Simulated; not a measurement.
## Geometry relaxation of Cu3Sn (part 1 of 2)

System: Cu3Sn (8 atoms in the cell).
Method: DFT, PBE, plane waves, PAW, no spin polarisation.

The structure derives from an entry of the Crystallography Open Database.

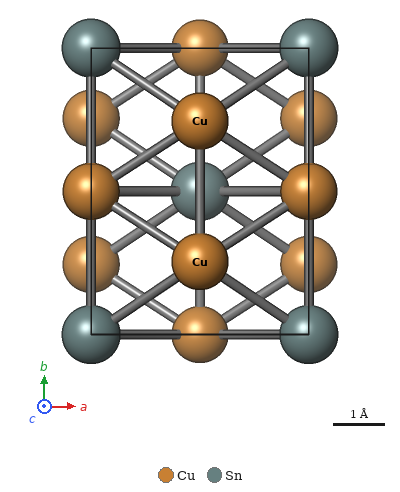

Figure 1. The starting structure (ball-and-stick view of the cell of the calculation, along the c axis).

### The input
```yaml
crystal:
  lattice:
    - [4.276007023, 0.0, 0.0]
    - [0.0, 5.6263036818, 0.0]
    - [0.0, 0.0, 4.8606075911]
  atoms:
    - { symbol: Cu, position: [0.5, 0.0, 0.2937080127] }
    - { symbol: Cu, position: [0.0, 0.5, 0.7062919873] }
    - { symbol: Cu, position: [0.0, 0.2451142865, 0.154516871] }
    - { symbol: Cu, position: [0.0, 0.7548857135, 0.154516871] }
    - { symbol: Cu, position: [0.5, 0.7451142865, 0.845483129] }
    - { symbol: Cu, position: [0.5, 0.2548857135, 0.845483129] }
    - { symbol: Sn, position: [0.0, 0.0, 0.6545466237] }
    - { symbol: Sn, position: [0.5, 0.5, 0.3454533763] }
basis:
  ecutwfc: 420
kpoints:
  mp_grid: { grid: [4, 4, 4] }
hamiltonian:
  xc: pbe
scf:
  occupations: { method: fermi_dirac, width: 0.15 }
output:
  forces: true
  stress: true
  eigenvalues: true
  write_density: true
  write_potential: true
  elf: true
  volumetric_format: npy
relax:
  adjacent_minimum: "off"
  f_tol: 0.001
  max_steps: 60
  cell: { stress_tol: 0.01 }
```

Launch command:
```bash
dft run input.yaml --threads 1 --pin off --max-ram 2560MiB --backend cpu --events-out ev --progress --plain --runs-dir out
```

### Output
```
band count auto-derived: 87 (N_el = 142.0; filled up to band 71; 86 by the electrons, moments and atoms)
Engine: dft, aarch64-unknown-linux-gnu
Pseudopotentials: kind: paw
Pseudopotential: Cu, paw, valence charge 19, recommended cutoff 420 eV (normal), Cu.paw
Pseudopotential: Sn, paw, valence charge 14, recommended cutoff 420 eV (normal), Sn.paw
Functional definition: PBE
  parameter kappa = 0.804
  parameter beta = 0.06672455060314922
  exchange = pbe_x(kappa = kappa, mu = beta*pi^2/3)
  correlation = pbe_c(beta = beta)
Crystal: 8 atoms, lattice volume = 116.937 Å³
Basis set: ecut = 420 eV, 2269 PW (Γ), exchange–correlation on 60×80×72 points (8 copies of the dense FFT grid, shifted against one another)
Bands: 87, of which v1, the nominal top of the filled ones, is band 71 counted from 1 (70 counted from 0)
Symmetry: 8 space group operations
Space group: Pmmn (ITA 59), of the structure as read, at distance tolerance 4.9e-5 Å
k-points: 27 of 64
Non-local potential: Cu, projectors of the file, l = 0: 3, l = 1: 2, l = 2: 3, l = 3: 1
Non-local potential: Sn, projectors of the file, l = 0: 2, l = 1: 2, l = 2: 2, l = 3: 2
PAW form: soft (Blöchl's): semilocal exchange-correlation on the pseudo side does not see the compensation charge
PAW one-centre angular grid: Cu, 590 points (default); XC on 64 Gauss nodes
PAW one-centre angular grid: Sn, 590 points (default); XC on 64 Gauss nodes
Initial density: superposition of atomic densities (neutral atoms: chi_scale 0, normalization atom), corrected by the library's trained network
Initial wavefunctions: pseudopotential atomic-orbital guess
Functional: x = pbe(κ = 0.804, μ = 0.2195149727645171), c = pbe(β = 0.06672455060314922)
SCF iter   1: F=—  HF=-51799.492038 eV  |F-HF|=—  |Δ(HF+E_count)|=         —  Δρ=1.95e-3  dr2=2.82e-3  ethr=1.77e-3  ⟨swp⟩=5.1  Hψ=8368  notcnv=0  defer=78
preconditioner: auto → Kerker (q_TF=auto, 2.818 Å⁻¹)  [metal: Δε(μ)=0.013 eV  Ē_g=13.235 eV  σ=0.150 eV  W_gap=0.02  n_scr=42 (ndim 8)  ℏωp=33.3 eV  f_vac=0.000  D(μ)=1.68/eV (n_scr^D=6)]
SCF iter   2: F=—  HF=-51799.492718 eV  |F-HF|=—  |Δ(HF+E_count)|=   6.80e-4  Δρ=1.21e-3  dr2=1.21e-3  ethr=1.99e-6  ⟨swp⟩=2.4  Hψ=4323  notcnv=0  defer=74
SCF iter   3: F=—  HF=-51799.492912 eV  |F-HF|=—  |Δ(HF+E_count)|=   1.94e-4  Δρ=6.40e-4  dr2=3.55e-4  ethr=8.51e-7  ⟨swp⟩=2.0  Hψ=3213  notcnv=0  defer=74
SCF iter   4: F=—  HF=-51799.492824 eV  |F-HF|=—  |Δ(HF+E_count)|=   8.80e-5  Δρ=1.29e-4  dr2=3.05e-5  ethr=2.50e-7  ⟨swp⟩=2.0  Hψ=3120  notcnv=0  defer=74
SCF iter   5: F=—  HF=-51799.492818 eV  |F-HF|=—  |Δ(HF+E_count)|=   5.68e-6  Δρ=4.80e-5  dr2=4.10e-6  ethr=2.15e-8  ⟨swp⟩=2.3  Hψ=3210  notcnv=0  defer=74
SCF iter   6: F=—  HF=-51799.492817 eV  |F-HF|=—  |Δ(HF+E_count)|=   8.70e-7  Δρ=2.29e-5  dr2=6.48e-7  ethr=2.89e-9  ⟨swp⟩=2.3  Hψ=3365  notcnv=0  defer=74
SCF iter   7: F=-51799.492817 eV  HF=-51799.492817 eV  |F-HF|=1.15e-8  |Δ(HF+E_count)|=   5.69e-8  Δρ=4.30e-6  dr2=2.65e-8  ethr=7.04e-11  ⟨swp⟩=11.7  Hψ=18008  notcnv=0
SCF 1 converged in 7 iterations: F = -51799.492817 eV  dr2 = 2.65e-8
  greatest PAW one-centre occupation: 1.000 electrons in one spin orbital (limit 2), on the Cu atom at site 1 (counted from 0), in its partial waves of l = 0
relax step   1: F+E_penalty+E_count = -51799.49281715 eV  Δ(F+E_penalty+E_count) = +0.000e0 eV  max|allowed force component| = 1.793e-2 eV/Å  Δτ_max = 0.0000 Å  P = +0.069 GPa  Ω = 116.937 Å³  (7 SCF iters, dr2 threshold 1.00e-7 eV, accepted)
Crystal: 8 atoms, lattice volume = 117.028 Å³
Basis set: ecut = 420 eV, 2277 PW (Γ), exchange–correlation on 60×80×72 points (8 copies of the dense FFT grid, shifted against one another)
Initial density: handed on by an earlier stage of this run
Initial wavefunctions: those handed on with the density
iter 1 solved again at ethr=4.50e-8 eV; its pass at ethr=3.10e-3 eV (dr2=6.39e-5 eV) is discarded
SCF iter   1: F=—  HF=-51799.492941 eV  |F-HF|=—  |Δ(HF+E_count)|=         —  Δρ=2.93e-4  dr2=6.31e-5  ethr=4.50e-8  ⟨swp⟩=2.2  Hψ=8738  notcnv=0
preconditioner: auto → Kerker (q_TF=auto, 2.818 Å⁻¹)  [metal: Δε(μ)=0.018 eV  Ē_g=13.230 eV  σ=0.150 eV  W_gap=0.03  n_scr=42 (ndim 8)  ℏωp=33.3 eV  f_vac=0.000  D(μ)=1.69/eV (n_scr^D=6)]
SCF iter   2: F=—  HF=-51799.492959 eV  |F-HF|=—  |Δ(HF+E_count)|=   1.73e-5  Δρ=1.12e-4  dr2=1.08e-5  ethr=4.44e-8  ⟨swp⟩=2.2  Hψ=3096  notcnv=0
SCF iter   3: F=—  HF=-51799.492914 eV  |F-HF|=—  |Δ(HF+E_count)|=   4.46e-5  Δρ=6.36e-5  dr2=4.70e-6  ethr=7.59e-9  ⟨swp⟩=2.1  Hψ=3353  notcnv=0
SCF iter   4: F=—  HF=-51799.492913 eV  |F-HF|=—  |Δ(HF+E_count)|=   7.98e-7  Δρ=1.64e-5  dr2=4.83e-7  ethr=3.31e-9  ⟨swp⟩=2.2  Hψ=3288  notcnv=0
iter 5 did not close the SCF: its close was put off for the readings that it lacked (scf_convergence_deferred on its scf_iter line)
SCF iter   5: F=-51799.492913 eV  HF=-51799.492913 eV  |F-HF|=1.99e-8  |Δ(HF+E_count)|=   5.81e-8  Δρ=3.49e-6  dr2=3.28e-8  ethr=3.40e-10  ⟨swp⟩=2.0  Hψ=3193  notcnv=0
SCF iter   6: F=-51799.492913 eV  HF=-51799.492913 eV  |F-HF|=4.71e-9  |Δ(HF+E_count)|=   2.09e-9  Δρ=1.53e-6  dr2=7.38e-9  ethr=2.31e-11  ⟨swp⟩=5.3  Hψ=13868  notcnv=0
SCF 2 converged in 6 iterations: F = -51799.492913 eV  dr2 = 7.38e-9
relax step   2: F+E_penalty+E_count = -51799.49291311 eV  Δ(F+E_penalty+E_count) = -9.596e-5 eV  max|allowed force component| = 3.001e-3 eV/Å  Δτ_max = 0.0017 Å  P = -0.009 GPa  Ω = 117.028 Å³  energy of the carried Pulay correction = -5.782e-5 eV  (6 SCF iters, dr2 threshold 5.51e-8 eV, accepted)
Crystal: 8 atoms, lattice volume = 117.013 Å³
iter 1 solved again at ethr=3.57e-9 eV; its pass at ethr=3.10e-3 eV (dr2=5.08e-6 eV) is discarded
SCF iter   1: F=—  HF=-51799.492941 eV  |F-HF|=—  |Δ(HF+E_count)|=         —  Δρ=8.04e-5  dr2=4.68e-6  ethr=3.57e-9  ⟨swp⟩=2.9  Hψ=8949  notcnv=0
preconditioner: auto → Kerker (q_TF=auto, 2.818 Å⁻¹)  [metal: Δε(μ)=0.017 eV  Ē_g=13.229 eV  σ=0.150 eV  W_gap=0.03  n_scr=42 (ndim 8)  ℏωp=33.3 eV  f_vac=0.000  D(μ)=1.70/eV (n_scr^D=6)]
SCF iter   2: F=—  HF=-51799.492936 eV  |F-HF|=—  |Δ(HF+E_count)|=   4.97e-6  Δρ=3.92e-5  dr2=1.25e-6  ethr=3.30e-9  ⟨swp⟩=2.3  Hψ=3116  notcnv=0
SCF iter   3: F=—  HF=-51799.492936 eV  |F-HF|=—  |Δ(HF+E_count)|=   4.35e-7  Δρ=2.01e-5  dr2=3.48e-7  ethr=8.83e-10  ⟨swp⟩=2.0  Hψ=3264  notcnv=0
SCF iter   4: F=—  HF=-51799.492936 eV  |F-HF|=—  |Δ(HF+E_count)|=   9.65e-8  Δρ=4.48e-6  dr2=1.89e-8  ethr=2.45e-10  ⟨swp⟩=2.0  Hψ=3531  notcnv=0
iter 5 did not close the SCF: its close was put off for the readings that it lacked (scf_convergence_deferred on its scf_iter line)
SCF iter   5: F=-51799.492936 eV  HF=-51799.492936 eV  |F-HF|=9.53e-10  |Δ(HF+E_count)|=   2.71e-9  Δρ=8.69e-7  dr2=1.22e-9  ethr=1.33e-11  ⟨swp⟩=2.4  Hψ=3684  notcnv=0
SCF iter   6: F=-51799.492936 eV  HF=-51799.492936 eV  |F-HF|=2.18e-10  |Δ(HF+E_count)|=  4.37e-11  Δρ=4.20e-7  dr2=2.44e-10  ethr=1.00e-12  ⟨swp⟩=4.6  Hψ=12100  notcnv=0
SCF 3 converged in 6 iterations: F = -51799.492936 eV  dr2 = 2.44e-10
relax step   3: F+E_penalty+E_count = -51799.49293580 eV  Δ(F+E_penalty+E_count) = -2.269e-5 eV  max|allowed force component| = 1.405e-3 eV/Å  Δτ_max = 0.0005 Å  P = +0.003 GPa  Ω = 117.013 Å³  energy of the carried Pulay correction = -4.824e-5 eV  (6 SCF iters, dr2 threshold 5.24e-9 eV, accepted)
Crystal: 8 atoms, lattice volume = 117.025 Å³
iter 1 solved again at ethr=7.92e-10 eV; its pass at ethr=3.10e-3 eV (dr2=1.12e-6 eV) is discarded
SCF iter   1: F=—  HF=-51799.492933 eV  |F-HF|=—  |Δ(HF+E_count)|=         —  Δρ=4.01e-5  dr2=1.14e-6  ethr=7.92e-10  ⟨swp⟩=2.3  Hψ=8672  notcnv=0
preconditioner: auto → Kerker (q_TF=auto, 2.818 Å⁻¹)  [metal: Δε(μ)=0.016 eV  Ē_g=13.229 eV  σ=0.150 eV  W_gap=0.03  n_scr=42 (ndim 8)  ℏωp=33.3 eV  f_vac=0.000  D(μ)=1.70/eV (n_scr^D=6)]
SCF iter   2: F=—  HF=-51799.492929 eV  |F-HF|=—  |Δ(HF+E_count)|=   4.19e-6  Δρ=1.47e-5  dr2=1.62e-7  ethr=7.92e-10  ⟨swp⟩=2.0  Hψ=2997  notcnv=0
SCF iter   3: F=—  HF=-51799.492929 eV  |F-HF|=—  |Δ(HF+E_count)|=   6.10e-8  Δρ=8.34e-6  dr2=6.52e-8  ethr=1.14e-10  ⟨swp⟩=2.0  Hψ=3219  notcnv=0
SCF iter   4: F=—  HF=-51799.492929 eV  |F-HF|=—  |Δ(HF+E_count)|=   1.32e-8  Δρ=1.93e-6  dr2=3.27e-9  ethr=4.59e-11  ⟨swp⟩=2.0  Hψ=3142  notcnv=0
iter 5 did not close the SCF: its close was put off for the readings that it lacked (scf_convergence_deferred on its scf_iter line)
SCF iter   5: F=-51799.492929 eV  HF=-51799.492929 eV  |F-HF|=1.02e-10  |Δ(HF+E_count)|=  3.06e-10  Δρ=3.83e-7  dr2=2.12e-10  ethr=2.31e-12  ⟨swp⟩=2.0  Hψ=3324  notcnv=0
SCF iter   6: F=-51799.492929 eV  HF=-51799.492929 eV  |F-HF|=2.18e-11  |Δ(HF+E_count)|=  2.18e-11  Δρ=1.60e-7  dr2=3.95e-11  ethr=1.00e-12  ⟨swp⟩=5.0  Hψ=11502  notcnv=0
SCF 4 converged in 6 iterations: F = -51799.492929 eV  dr2 = 3.95e-11
relax step   4: F+E_penalty+E_count = -51799.49292872 eV  Δ(F+E_penalty+E_count) = +7.080e-6 eV  max|allowed force component| = 5.350e-4 eV/Å  Δτ_max = 0.0003 Å  P = -0.009 GPa  Ω = 117.025 Å³  energy of the carried Pulay correction = -5.580e-5 eV  (6 SCF iters, dr2 threshold 2.80e-10 eV, accepted)
Crystal: 8 atoms, lattice volume = 117.015 Å³
iter 1 solved again at ethr=4.13e-10 eV; its pass at ethr=3.10e-3 eV (dr2=5.87e-7 eV) is discarded
SCF iter   1: F=—  HF=-51799.492939 eV  |F-HF|=—  |Δ(HF+E_count)|=         —  Δρ=2.65e-5  dr2=5.30e-7  ethr=4.13e-10  ⟨swp⟩=2.2  Hψ=8620  notcnv=0
SCF iter   2: F=—  HF=-51799.492935 eV  |F-HF|=—  |Δ(HF+E_count)|=   4.01e-6  Δρ=6.62e-6  dr2=3.73e-8  ethr=3.73e-10  ⟨swp⟩=2.0  Hψ=3123  notcnv=0
SCF iter   3: F=—  HF=-51799.492935 eV  |F-HF|=—  |Δ(HF+E_count)|=   1.72e-8  Δρ=4.61e-6  dr2=2.10e-8  ethr=2.63e-11  ⟨swp⟩=2.0  Hψ=3235  notcnv=0
SCF iter   4: F=—  HF=-51799.492935 eV  |F-HF|=—  |Δ(HF+E_count)|=   3.84e-9  Δρ=1.10e-6  dr2=9.93e-10  ethr=1.48e-11  ⟨swp⟩=2.0  Hψ=3053  notcnv=0
iter 5 did not close the SCF: its close was put off for the readings that it lacked (scf_convergence_deferred on its scf_iter line)
SCF iter   5: F=-51799.492935 eV  HF=-51799.492935 eV  |F-HF|=6.55e-11  |Δ(HF+E_count)|=  5.38e-10  Δρ=2.85e-7  dr2=1.22e-10  ethr=1.00e-12  ⟨swp⟩=2.0  Hψ=3217  notcnv=0
SCF iter   6: F=-51799.492935 eV  HF=-51799.492935 eV  |F-HF|=3.64e-11  |Δ(HF+E_count)|=  7.28e-12  Δρ=1.05e-7  dr2=2.81e-11  ethr=1.00e-12  ⟨swp⟩=5.0  Hψ=11147  notcnv=0
SCF 5 converged in 6 iterations: F = -51799.492935 eV  dr2 = 2.81e-11
relax step   5: F+E_penalty+E_count = -51799.49293510 eV  Δ(F+E_penalty+E_count) = -6.381e-6 eV  max|allowed force component| = 8.737e-5 eV/Å  Δτ_max = 0.0001 Å  P = +0.000 GPa  Ω = 117.015 Å³  energy of the carried Pulay correction = -4.977e-5 eV  (6 SCF iters, dr2 threshold 2.72e-10 eV, accepted)
Initial wavefunctions: pseudopotential atomic-orbital guess (no wavefunctions were taken with the density)
iter 1 solved again at ethr=2.31e-8 eV; its pass at ethr=3.10e-3 eV (dr2=3.29e-5 eV) is discarded
SCF iter   1: F=—  HF=-51799.492965 eV  |F-HF|=—  |Δ(HF+E_count)|=         —  Δρ=1.20e-4  dr2=3.51e-7  ethr=2.31e-8  ⟨swp⟩=3.7  Hψ=15364  notcnv=0
SCF iter   2: F=—  HF=-51799.493006 eV  |F-HF|=—  |Δ(HF+E_count)|=   4.10e-5  Δρ=6.12e-5  dr2=9.24e-8  ethr=2.47e-10  ⟨swp⟩=1.7  Hψ=2441  notcnv=0
SCF iter   3: F=—  HF=-51799.493020 eV  |F-HF|=—  |Δ(HF+E_count)|=   1.39e-5  Δρ=1.15e-6  dr2=5.64e-10  ethr=6.51e-11  ⟨swp⟩=1.0  Hψ=2349  notcnv=0
SCF iter   4: F=—  HF=-51799.493020 eV  |F-HF|=—  |Δ(HF+E_count)|=  2.76e-10  Δρ=2.54e-7  dr2=4.64e-11  ethr=1.00e-12  ⟨swp⟩=2.0  Hψ=3354  notcnv=0
SCF iter   5: F=—  HF=-51799.493020 eV  |F-HF|=—  |Δ(HF+E_count)|=  3.64e-11  Δρ=9.60e-8  dr2=3.37e-12  ethr=1.00e-12  ⟨swp⟩=1.0  Hψ=2349  notcnv=0
iter 6 did not close the SCF: its close was put off for the readings that it lacked (scf_convergence_deferred on its scf_iter line)
SCF iter   6: F=-51799.493020 eV  HF=-51799.493020 eV  |F-HF|=2.18e-11  |Δ(HF+E_count)|=  1.46e-11  Δρ=2.79e-8  dr2=5.43e-13  ethr=1.00e-12  ⟨swp⟩=1.0  Hψ=2349  notcnv=0
iter 7 did not close the SCF: its close was put off for the readings that it lacked (scf_convergence_deferred on its scf_iter line)
SCF iter   7: F=-51799.493020 eV  HF=-51799.493020 eV  |F-HF|=2.18e-11  |Δ(HF+E_count)|=  7.28e-12  Δρ=1.56e-8  dr2=1.79e-13  ethr=1.00e-12  ⟨swp⟩=1.0  Hψ=2349  notcnv=0
iter 8 did not close the SCF: its close was put off for the readings that it lacked (scf_convergence_deferred on its scf_iter line)
SCF iter   8: F=-51799.493020 eV  HF=-51799.493020 eV  |F-HF|=7.28e-12  |Δ(HF+E_count)|=  7.28e-12  Δρ=7.19e-9  dr2=5.44e-14  ethr=1.00e-12  ⟨swp⟩=1.0  Hψ=2349  notcnv=0
iter 9 did not close the SCF: its close was put off for the readings that it lacked (scf_convergence_deferred on its scf_iter line)
SCF iter   9: F=-51799.493020 eV  HF=-51799.493020 eV  |F-HF|=7.28e-12  |Δ(HF+E_count)|=  7.28e-12  Δρ=2.34e-9  dr2=8.35e-15  ethr=1.00e-12  ⟨swp⟩=1.0  Hψ=2349  notcnv=0
SCF iter  10: F=-51799.493020 eV  HF=-51799.493020 eV  |F-HF|=7.28e-12  |Δ(HF+E_count)|=  1.46e-11  Δρ=5.93e-10  dr2=9.48e-16  ethr=1.00e-12  ⟨swp⟩=2.0  Hψ=6478  notcnv=0
SCF 6 converged in 10 iterations: F = -51799.493020 eV  dr2 = 9.48e-16
relax step   6: F+E_penalty+E_count = -51799.49301963 eV  Δ(F+E_penalty+E_count) = -8.453e-5 eV  max|allowed force component| = 6.566e-5 eV/Å  Δτ_max = 0.0000 Å  P = -0.001 GPa  Ω = 117.015 Å³  stress off target by 3.70e-3 GPa  SCF on the basis re-selected at this cell (its energy is not comparable with the rows above)  (10 SCF iters)
```

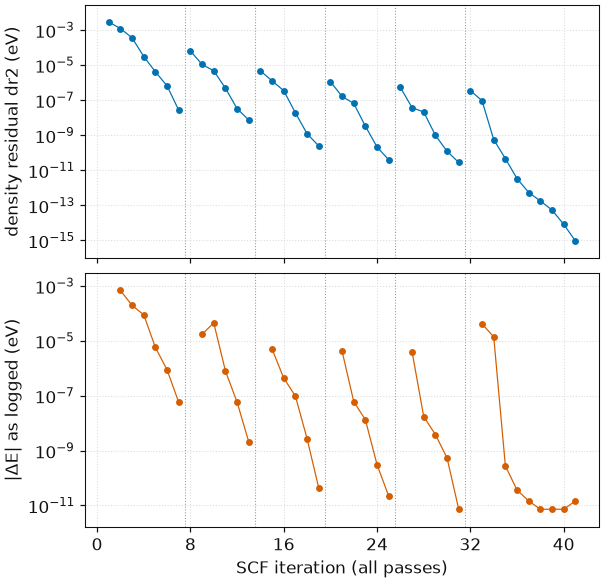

Figure 2. Convergence of the self-consistent field: density residual dr2 and size of the energy change against the SCF iteration. The dotted lines part the SCF passes of the relaxation: geometry steps, rejected trials and re-solves on a re-selected basis. The 6 passes take 6 to 10 iterations each, 41 in all.

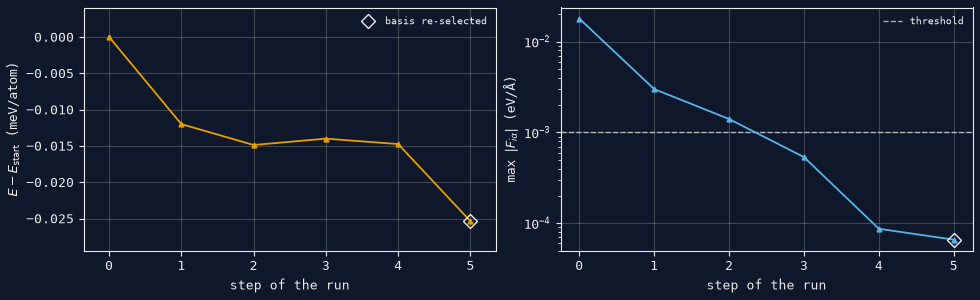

Figure 3. Progress of the relaxation, step by step (the first geometry is step 0 here and step 1 in the log). The atoms keep their places relative to the cell (all moves are under 0.005 Å). The energy falls by next to nothing (0.0 meV per atom) in 4 geometry steps. The largest force component goes from 0.018 to under 0.0001 eV/Å. The pressure goes from 0.07 to 0.00 GPa. A last SCF at the same geometry on a re-selected plane-wave basis shifts the energy by next to nothing (0.0 meV per atom).

Cost: the PBE cell relaxation behind this (8 atoms in its input) needed 2.4 min of wall time on one thread of Arm Neoverse V1, with a peak memory of 0.53 GiB. The host was shared with other jobs. The program was a development build.
